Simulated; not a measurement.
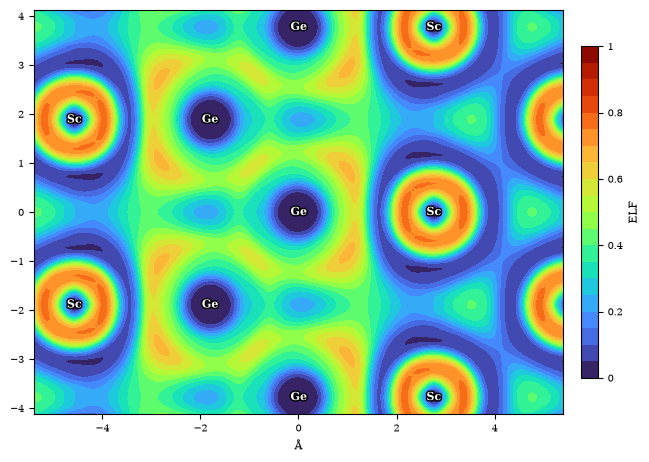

The picture shows: ScGe. Electron localisation function on the (100) plane of the conventional cell.

Space group Cmcm; a structure from a database of computed crystals, not necessarily the ambient phase.

Level of theory: Kohn-Sham DFT of a periodic cell, r2SCAN, spin-orbit coupling, built-in PAW.

Core electrons are frozen (PAW), and the valence fields are smoothed inside the atomic spheres.

```xyz
8
Lattice="4.0097 0.0000 0.0000 0.0000 10.1017 0.0000 0.0000 0.0000 3.7750" Properties=species:S:1:pos:R:3 pbc="T T T"
Ge    0.0000    5.9550    0.9437
Ge    2.0048    0.9042    0.9437
Ge    0.0000    4.1466    2.8312
Ge    2.0048    9.1975    2.8312
Sc    0.0000    8.7178    0.9437
Sc    2.0048    3.6670    0.9437
Sc    0.0000    1.3838    2.8312
Sc    2.0048    6.4347    2.8312
```

### Read the bonding off the picture.

Atoms in the plane: Ge and Sc.
Ge–Ge (2.61 Å): the ELF reaches about 0.60 near the midpoint.
Sc–Ge (2.76 Å): the ELF peaks at about 0.60 in the valence shell of Ge, 1.2 Å from its nucleus, and is about 0.35 at the midpoint.
The features right at Sc lie inside the PAW spheres, where the map follows smoothed inner orbitals and isn't to be read closely.

The r2SCAN band structure with spin-orbit coupling behind this (4 atoms in its input) took 2.9 min of wall time on 2 threads of Arm Neoverse V2, with a peak memory of 1.5 GiB. Command: `dft run input.yaml --threads 2 --pin off --max-ram 5632MiB --backend cpu --events-out ev --progress --plain --runs-dir out`. The host was shared, so the time is rough. The program was a development build.
